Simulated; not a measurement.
**Field-gradient calculation, with input and output: Co₃W**

The run: field-gradient calculation of Co₃W (P6₃/mmc, 8 atoms in the cell). Method and program: DFT, PBE, plane waves, PAW, spin-polarised.

The structure derives from an entry of the Crystallography Open Database. Figures and captions count atoms from 1; the log counts them from 0 in places.

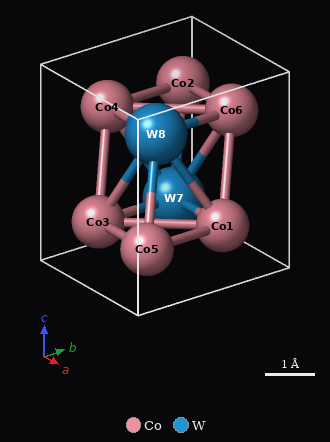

**Figure 1.** The input geometry (ball-and-stick view of the cell of the calculation, seen slightly off an axis; atoms are numbered from 1 in the order of the input). Near neighbours in the crystal (not all of them lie inside the picture): Co has 8 Co at 2.54 to 2.57 Å and 4 W at 2.53 to 2.56 Å; W has 12 Co at 2.53 to 2.56 Å.

## Input
```yaml
crystal:
  lattice:
    - [5.1199999708, 0.0, 0.0]
    - [-2.5599999854, 4.4340500421, 0.0]
    - [0.0, 0.0, 4.12]
  atoms:
    - { symbol: Co, position: [0.833, 0.666, 0.25], spin: 2.0 }
    - { symbol: Co, position: [0.167, 0.833, 0.75], spin: 2.0 }
    - { symbol: Co, position: [0.334, 0.167, 0.25], spin: 2.0 }
    - { symbol: Co, position: [0.167, 0.334, 0.75], spin: 2.0 }
    - { symbol: Co, position: [0.833, 0.167, 0.25], spin: 2.0 }
    - { symbol: Co, position: [0.666, 0.833, 0.75], spin: 2.0 }
    - { symbol: W, position: [0.3333333333, 0.6666666667, 0.25] }
    - { symbol: W, position: [0.6666666667, 0.3333333333, 0.75] }
magnetization:
  spin_polarized: true
kpoints:
  mp_grid: { grid: [11, 11, 11] }
scf:
  occupations: { method: fermi_dirac, width: 0.05 }
hamiltonian:
  xc: pbe
  pseudopotentials: { kind: paw }
output:
  forces: true
  stress: true
  populations: true
  efg: { quadrupole_moments_barn: { Co: 0.42 }, contact_densities: true }
basis:
  xc_grid: 4
  ecutwfc: "300 eV"
```

Hardware: 1 thread of Intel Xeon (Granite Rapids), 64 GiB of memory available, shared host.

Launch command:
```bash
dft run input.yaml --threads 1 --pin off --max-ram 3072MiB --backend cpu --events-out ev --progress --plain --runs-dir out
```

## Log
```
Warning: basis.ecutwfc = 300 eV is below the records' recommended 420 eV, and the density's cutoff is lower with it unless basis.ecutrho_ratio is high enough to keep the records' density cutoff: compare with a run at a higher cutoff
W: output.efg is read without spin–orbit coupling, which moves field gradients at and beside such atoms by some per cent and up to a factor of two; PAW files take it under magnetization.noncollinear and magnetization.spin_orbit
Engine: dft, x86_64-unknown-linux-gnu
Pseudopotentials: kind: paw
Pseudopotential: Co, paw, valence charge 17, recommended cutoff 420 eV (normal), Co.paw
Pseudopotential: W, paw, valence charge 14, recommended cutoff 420 eV (normal), W.paw
Functional definition: PBE
  parameter kappa = 0.804
  parameter beta = 0.06672455060314922
  exchange = pbe_x(kappa = kappa, mu = beta*pi^2/3)
  correlation = pbe_c(beta = beta)
Crystal: 8 atoms, lattice volume = 93.534 Å³
Basis set: ecut = 300 eV, 1109 PW (Γ), exchange–correlation on 120×120×96 points (64 copies of the dense FFT grid, shifted against one another)
Bands: 86, of which v1, the nominal top of the filled ones, is band 65 counted from 1 (64 counted from 0)
Symmetry: 24 space group operations
Space group: P63/mmc (ITA 194), of the structure as read, at distance tolerance 4.5e-5 Å
Magnetic group: BNS 194.263 (UNI 1493), of the structure as read, at distance tolerance 4.5e-5 Å
k-points: 96 of 1331
Non-local potential: Co, projectors of the file, l = 0: 3, l = 1: 2, l = 2: 3, l = 3: 1
Non-local potential: W, projectors of the file, l = 0: 3, l = 1: 2, l = 2: 2, l = 3: 1
PAW form: soft (Blöchl's): semilocal exchange-correlation on the pseudo side does not see the compensation charge
PAW one-centre angular grid: Co, 590 points (default); XC on 64 Gauss nodes
PAW one-centre angular grid: W, 590 points (default); XC on 64 Gauss nodes
Initial density: superposition of atomic densities (chi_scale 0.1, normalization cell)
Starting moments: Σ|m| = 12 μB on 6 of 8 sites
Initial wavefunctions: pseudopotential atomic-orbital guess
Functional: x = pbe(κ = 0.804, μ = 0.2195149727645171), c = pbe(β = 0.06672455060314922)
SCF iter   1: F=—  HF=-51524.345949 eV  |F-HF|=—  |Δ(HF+E_count)|=         —  Δρ=2.18e-1 (↑2.18e-1 ↓1.02e-1)  dr2=9.41e0  dr2_m=2.08e1  M=2.788 μB ∫|m|=4.049 μB  β_m=0.30  ethr=3.10e-3  ⟨swp⟩=4.9  Hψ=49626  notcnv=0  defer=411
Mixer restart at iter 1: flushing history
preconditioner: auto → Kerker (q_TF=auto, 2.882 Å⁻¹)  [metal: Δε(μ)=0.007 eV  Ē_g=7.416 eV  σ=0.050 eV  W_gap=0.04  n_scr=32 (ndim 8)  ℏωp=31.2 eV  f_vac=0.000  D(μ)=7.65/eV (n_scr^D=82)]
spin=Collinear: Kerker preconditioning applied to the charge; magnetization (m = ρ↑ − ρ↓) channel mixes plain (no charge-response kernel on spin).
SCF iter   2: F=—  HF=-51518.891264 eV  |F-HF|=—  |Δ(HF+E_count)|=    5.45e0  Δρ=1.26e-1 (↑1.07e-1 ↓1.26e-1)  dr2=3.41e0  dr2_m=1.11e1  M=2.513 μB ∫|m|=3.849 μB  β_m=0.52  ethr=3.10e-3  ⟨swp⟩=2.0  Hψ=27191  notcnv=0  defer=1594
SCF iter   3: F=—  HF=-51522.604833 eV  |F-HF|=—  |Δ(HF+E_count)|=    3.71e0  Δρ=6.85e-2 (↑4.88e-2 ↓6.85e-2)  dr2=1.79e0  dr2_m=2.79e0  M=2.120 μB ∫|m|=3.428 μB  β_m=0.76  ethr=2.62e-3  ⟨swp⟩=2.4  Hψ=24556  notcnv=0  defer=1612
SCF iter   4: F=—  HF=-51523.731621 eV  |F-HF|=—  |Δ(HF+E_count)|=    1.13e0  Δρ=5.38e-3 (↑5.38e-3 ↓5.20e-3)  dr2=9.83e-2  dr2_m=8.29e-4  M=1.846 μB ∫|m|=3.008 μB  β_m=0.84  ethr=1.38e-3  ⟨swp⟩=2.5  Hψ=26105  notcnv=0  defer=1617
SCF iter   5: F=—  HF=-51523.752827 eV  |F-HF|=—  |Δ(HF+E_count)|=   2.12e-2  Δρ=8.67e-3 (↑8.67e-3 ↓6.27e-3)  dr2=1.34e-1  dr2_m=1.29e-3  M=1.861 μB ∫|m|=2.961 μB  β_m=0.84  ethr=7.56e-5  ⟨swp⟩=2.2  Hψ=27207  notcnv=0  defer=1550
SCF iter   6: F=—  HF=-51523.752957 eV  |F-HF|=—  |Δ(HF+E_count)|=   1.30e-4  Δρ=3.10e-4 (↑2.71e-4 ↓3.10e-4)  dr2=1.58e-4  dr2_m=3.01e-5  M=1.853 μB ∫|m|=2.941 μB  β_m=0.92  ethr=7.56e-5  ⟨swp⟩=2.0  Hψ=23695  notcnv=0  defer=1550
SCF iter   7: F=—  HF=-51523.753026 eV  |F-HF|=—  |Δ(HF+E_count)|=   6.95e-5  Δρ=2.53e-4 (↑1.24e-4 ↓2.53e-4)  dr2=2.35e-5  dr2_m=2.46e-5  M=1.852 μB ∫|m|=2.930 μB  β_m=0.96  ethr=1.22e-7  ⟨swp⟩=2.2  Hψ=26347  notcnv=0  defer=1550
SCF iter   8: F=—  HF=-51523.753020 eV  |F-HF|=—  |Δ(HF+E_count)|=   6.06e-6  Δρ=1.14e-4 (↑1.14e-4 ↓4.37e-5)  dr2=2.08e-5  dr2_m=1.12e-6  M=1.850 μB ∫|m|=2.923 μB  β_m=0.97  ethr=1.81e-8  ⟨swp⟩=2.0  Hψ=22532  notcnv=0  defer=1550
SCF iter   9: F=—  HF=-51523.753020 eV  |F-HF|=—  |Δ(HF+E_count)|=   5.37e-7  Δρ=1.81e-5 (↑1.81e-5 ↓3.77e-6)  dr2=3.29e-7  dr2_m=7.61e-8  M=1.850 μB ∫|m|=2.921 μB  β_m=0.98  ethr=1.60e-8  ⟨swp⟩=1.5  Hψ=18040  notcnv=0  defer=1550
SCF iter  10: F=—  HF=-51523.753020 eV  |F-HF|=—  |Δ(HF+E_count)|=   1.23e-8  Δρ=1.17e-6 (↑1.16e-6 ↓1.17e-6)  dr2=5.46e-9  dr2_m=1.55e-10  M=1.850 μB ∫|m|=2.920 μB  β_m=0.99  ethr=2.53e-10  ⟨swp⟩=2.0  Hψ=20704  notcnv=0  defer=1550
SCF iter  11: F=-51523.753020 eV  HF=-51523.753020 eV  |F-HF|=3.35e-9  |Δ(HF+E_count)|=  1.46e-11  Δρ=1.16e-6 (↑1.14e-6 ↓1.16e-6)  dr2=3.86e-9  dr2_m=3.16e-12  M=1.850 μB ∫|m|=2.920 μB  ethr=4.20e-12  ⟨swp⟩=7.0  Hψ=55688  notcnv=0
SCF 1 converged in 11 iterations: F = -51523.753020 eV  dr2 = 3.86e-9
  greatest PAW one-centre occupation: 1.001 electrons in one spin orbital (limit 2), on the Co atom at site 3 (counted from 0), in its partial waves of l = 1
```

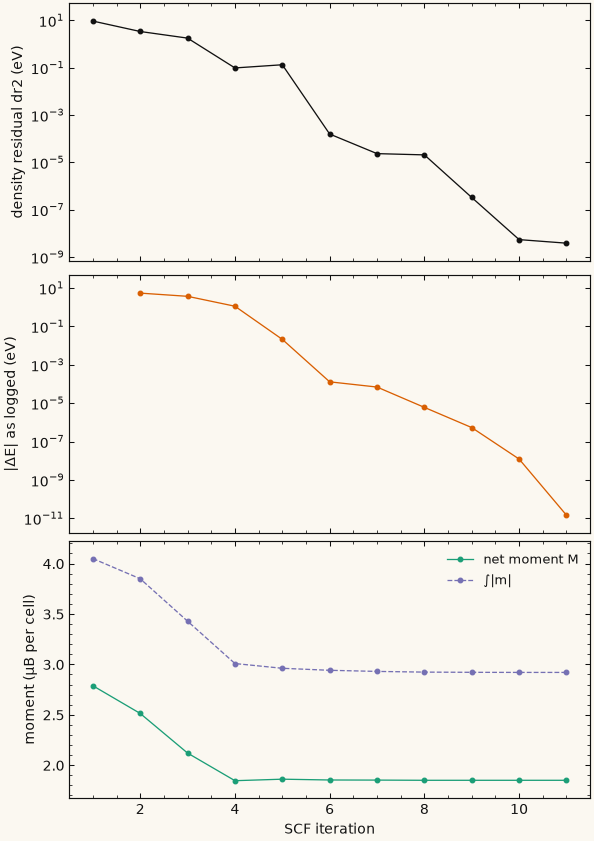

**Figure 2.** Convergence of the self-consistent field: density residual dr2, size of the energy change and magnetic moment against the SCF iteration. The residual falls almost steadily, with no more than small rises. The net moment goes from 2.8 to 1.9 μB per cell.

```
SCF converged after 11 iterations
Magnetization: 1.8495 μB (65.9248 up, 64.0752 down)
Absolute magnetization: 2.9209 μB (∫|ρ↑−ρ↓|, with the PAW one-centre terms)
Spin contamination: 0.0625 ħ² per cell (⟨S²⟩ above its minimum at these occupations)
Per-site moments (μB) at R_I (Å): [(0.39322510562063157, 1.0451323825841738), (0.39322510562063123, 1.0451323825841738), (0.393225105620631, 1.0451323825841738), (0.3932251056206312, 1.0451323825841738), (0.39322510562063107, 1.0451323825841738), (0.3932251056206309, 1.0451323825841738), (-0.1308806566993228, 1.0451323825841738), (-0.13088065669932325, 1.0451323825841738)]
Free energy (F): -51523.753020 eV
Harris-Foulkes:  -51523.753020 eV  (|F-HF|=3.35e-9)
Internal energy: -51523.712819 eV  (E = F + TS)
E sigma→0 (E₀):  -51523.732919 eV
Entropy (-TS):   -0.040201 eV (-5.025 meV/atom)
Fermi energy:    20.578363 eV
--- Per-component energies (eV) ---
  E_band       = -1494.063804
  E_kinetic    = 3640.743994
  E_local      = -18655.715786  (includes V_loc(G=0)·N_el)
  E_nonlocal   = 2802.646860
  E_hartree    = 7880.675323
  E_xc         = -1489.615703
  E_vxc        = -1711.234940  (∫ρ·V_xc dr)
  E_paw        = -26287.828097  (= ΣΔE_a)
  E_vpaw       = -3331.828588  (= ΣTr[D̂ρ^β])
  E_aug_tail   = -0.016909  (compensation charges beyond the density's cutoff)
  E_ewald      = -19414.602501
  E_smearing   = -0.040201  (= −TS)
  E_closure    = -0.000000  (closes the sum)
  Σ components = -51523.753020   (vs F -51523.753020, Δ=0.00e0)
--- Forces (eV/Å), atoms counted from 1 ---
  atom   1  Co     0.00000000     0.75279655     0.00000000
  atom   2  Co    -0.65194094     0.37639828     0.00000000
  atom   3  Co    -0.65194094    -0.37639828    -0.00000000
  atom   4  Co     0.00000000    -0.75279655    -0.00000000
  atom   5  Co     0.65194094    -0.37639828    -0.00000000
  atom   6  Co     0.65194094     0.37639828     0.00000000
  atom   7  W      0.00000000    -0.00000000     0.00000000
  atom   8  W      0.00000000     0.00000000    -0.00000000
  max |Σ_I F_I| component: 5.78e-17 eV/Å
--- Stress (GPa, compression-positive) ---
        0.554104       0.000000       0.000000
       -0.000000       0.554104       0.000000
        0.000000       0.000000       0.127714
  P = ⅓ Tr σ = 0.4120 GPa (4.120 kbar)
--- PAW observables at the nuclei: V_zz in 10²¹ V/m², potentials from the cell's mean, atoms counted from 1 ---
  atom   1  Co V_zz =    -1.376677   η = 0.5600   by run symmetry: allowed   C_q = -13.9809 MHz
            electrostatic potential = -3395.360246 V   contact ρ = 114696.985078 e/Å³   contact ρ_s (e/Å³): all electrons -0.723787, valence +0.279624
  atom   2  Co V_zz =    -1.376677   η = 0.5600   by run symmetry: allowed   C_q = -13.9809 MHz
            electrostatic potential = -3395.360246 V   contact ρ = 114696.985077 e/Å³   contact ρ_s (e/Å³): all electrons -0.723788, valence +0.279624
  atom   3  Co V_zz =    -1.376677   η = 0.5600   by run symmetry: allowed   C_q = -13.9809 MHz
            electrostatic potential = -3395.360246 V   contact ρ = 114696.985077 e/Å³   contact ρ_s (e/Å³): all electrons -0.723788, valence +0.279624
  atom   4  Co V_zz =    -1.376677   η = 0.5600   by run symmetry: allowed   C_q = -13.9809 MHz
            electrostatic potential = -3395.360246 V   contact ρ = 114696.985078 e/Å³   contact ρ_s (e/Å³): all electrons -0.723787, valence +0.279624
  atom   5  Co V_zz =    -1.376677   η = 0.5600   by run symmetry: allowed   C_q = -13.9809 MHz
            electrostatic potential = -3395.360246 V   contact ρ = 114696.985077 e/Å³   contact ρ_s (e/Å³): all electrons -0.723788, valence +0.279624
  atom   6  Co V_zz =    -1.376677   η = 0.5600   by run symmetry: allowed   C_q = -13.9809 MHz
            electrostatic potential = -3395.360246 V   contact ρ = 114696.985077 e/Å³   contact ρ_s (e/Å³): all electrons -0.723788, valence +0.279624
  atom   7  W  V_zz =    -5.177202   η = 0.0000   by run symmetry: allowed
            electrostatic potential = -14815.161205 V   contact ρ = 8822156.557024 e/Å³   contact ρ_s (e/Å³): all electrons -2.235764, valence -2.144170
  atom   8  W  V_zz =    -5.177202   η = 0.0000   by run symmetry: allowed
            electrostatic potential = -14815.161205 V   contact ρ = 8822156.557024 e/Å³   contact ρ_s (e/Å³): all electrons -2.235764, valence -2.144170
--- Band table (eV; the first three rows and the last of 192) ---
  k-point 0 ↑: bands = ["-74.7205", "-74.6923", "-74.6876", "-74.6876", "-74.6689", "-74.6689", "-53.5855", "-53.5819", "-38.0905", "-38.0853", "-38.0853", "-38.0788", "-38.0644", "-38.0644", "-38.0458", "-38.0270", "-38.0202", "-38.0202", "-37.9701", "-37.9444", "-37.9444", "-37.9163", "-37.9082", "-37.9082", "-37.9081", "-37.9081", "-17.8459", "-17.8459", "-17.8048", "-17.8025", "-17.8025", "-17.7617", "11.3720", "15.1882", "15.7285", "15.7285", "15.7371", "15.7371", "15.9438", "15.9438", "16.1544", "16.1948", "17.0683", "18.3005", "18.3355", "18.5429", "18.5429", "18.6103", "18.6103", "18.6372", "18.6372", "18.7675", "18.7854", "18.7854", "18.9224", "19.0298", "19.0298", "19.0620", "19.0620", "19.4673", "19.4673", "19.4859", "20.3994", "20.5393", "20.5414", "20.8811", "21.6011", "21.6011", "21.8200", "21.8200", "21.8639", "21.8639", "22.6623", "22.6623", "24.3024", "24.3024", "25.0624", "25.4552", "26.0099", "26.0099", "30.1904", "30.9509", "30.9509", "31.2452", "31.2452", "31.7177"]
  k-point 1 ↑: bands = ["-74.7214", "-74.6913", "-74.6868", "-74.6868", "-74.6780", "-74.6780", "-53.5855", "-53.5819", "-38.0885", "-38.0885", "-38.0881", "-38.0787", "-38.0688", "-38.0688", "-38.0466", "-38.0285", "-38.0187", "-38.0187", "-37.9713", "-37.9436", "-37.9436", "-37.9197", "-37.9090", "-37.9090", "-37.9081", "-37.9081", "-17.8447", "-17.8447", "-17.8047", "-17.8038", "-17.8038", "-17.7645", "11.4631", "15.1846", "15.4679", "15.4679", "15.7331", "15.7331", "16.1446", "16.1971", "16.2755", "16.2755", "17.1563", "18.0290", "18.0574", "18.0574", "18.3350", "18.5906", "18.5906", "18.6483", "18.6483", "18.6612", "18.9953", "18.9953", "19.0408", "19.0408", "19.3366", "19.3366", "19.3753", "19.4814", "19.5174", "19.5174", "20.3797", "20.4631", "20.5215", "20.5902", "21.5909", "21.5909", "21.8242", "21.8242", "21.8941", "21.8941", "22.5226", "22.5226", "24.1740", "24.1740", "24.9521", "25.5860", "25.9681", "25.9681", "30.2400", "31.0149", "31.0149", "31.1501", "31.1501", "31.1907"]
  k-point 2 ↑: bands = ["-74.7073", "-74.6950", "-74.6750", "-74.6750", "-74.6749", "-74.6749", "-53.5853", "-53.5821", "-38.0922", "-38.0922", "-38.0859", "-38.0742", "-38.0733", "-38.0733", "-38.0423", "-38.0243", "-38.0043", "-38.0043", "-37.9743", "-37.9374", "-37.9374", "-37.9246", "-37.9080", "-37.9080", "-37.9048", "-37.9048", "-17.8410", "-17.8410", "-17.8048", "-17.8048", "-17.8031", "-17.7688", "11.7394", "15.1531", "15.2224", "15.2224", "15.7333", "15.7333", "16.0524", "16.3207", "16.7293", "16.7293", "17.3890", "17.5585", "17.5585", "17.5903", "18.4423", "18.5538", "18.5538", "18.5657", "18.7889", "18.7889", "18.9438", "18.9438", "19.0399", "19.0399", "19.4646", "19.6855", "19.6855", "19.9231", "19.9231", "19.9611", "20.0797", "20.2531", "20.4523", "20.5159", "21.5759", "21.5759", "21.8431", "21.8431", "22.0006", "22.0006", "22.2222", "22.2222", "23.8432", "23.8432", "24.6089", "25.6911", "25.8232", "25.8232", "29.8285", "30.6557", "30.9965", "30.9965", "31.1564", "31.1564"]
  k-point 95 ↓: bands = ["-74.2172", "-74.2168", "-74.2118", "-74.2096", "-74.1901", "-74.1867", "-53.6549", "-53.6549", "-37.6291", "-37.6280", "-37.6046", "-37.6035", "-37.5764", "-37.5717", "-37.5575", "-37.5547", "-37.5112", "-37.5100", "-37.5039", "-37.5030", "-37.4908", "-37.4890", "-37.4746", "-37.4732", "-37.4304", "-37.4294", "-17.9436", "-17.9427", "-17.9322", "-17.9236", "-17.8700", "-17.8688", "15.0567", "15.1231", "15.5659", "15.8522", "16.0621", "16.1071", "17.0320", "17.0344", "17.3430", "17.3908", "17.7061", "17.7281", "17.9763", "17.9823", "18.0288", "18.1254", "18.3511", "18.3574", "18.4919", "18.5215", "18.6136", "18.6579", "18.7175", "18.7377", "19.5478", "19.6115", "19.6446", "19.7304", "19.7454", "19.8170", "19.8538", "20.0093", "20.7835", "20.8491", "21.2680", "21.2970", "21.5991", "21.6369", "21.9271", "21.9747", "22.5964", "22.6438", "23.0362", "23.2112", "23.2504", "23.7707", "27.7790", "27.9622", "29.9990", "30.4730", "30.7242", "30.8544", "34.4926", "34.8092"]
--- Löwdin populations: 8 sites ---
  site symbol       q [e]    m [muB]
     0     Co     16.7941     0.3953
     1     Co     16.7941     0.3953
     2     Co     16.7941     0.3953
     3     Co     16.7941     0.3953
     4     Co     16.7941     0.3953
     5     Co     16.7941     0.3953
     6      W     13.9208    -0.2136
     7      W     13.9208    -0.2136
  spilling = 0.010721 (of n_electrons = 130.000000)
```

## Key numbers

| quantity | value |
| --- | --- |
| outcome | converged |
| space group (tolerance 0.01 Å) | P6₃/mmc (194) |
| electrons treated | 130 |
| free energy | −51523.7530 eV |
| Fermi energy | 20.578 eV |
| net moment of the cell | 1.85 μB |
| integrated absolute moment | 2.92 μB |
| pressure | 0.41 GPa |
| field gradient V_zz (10²¹ V/m²) | Co −1.38, Co −1.38, Co −1.38, Co −1.38, Co −1.38, Co −1.38, W −5.18, W −5.18 |
| largest force (length of the vector) | 0.753 eV/Å |
| wall time | 87 s |
| peak memory | 1.1 GiB |

Settings chosen away from the usual ones: basis.xc_grid = 4, basis.ecutwfc = "300 eV". These settings are looser than, or depart from, a standard set-up, so the numbers are not reference values for this system. The program warns: the cutoff is below the recommended one; the field gradients leave out spin–orbit coupling. Spin–orbit coupling is left out, which matters for W.
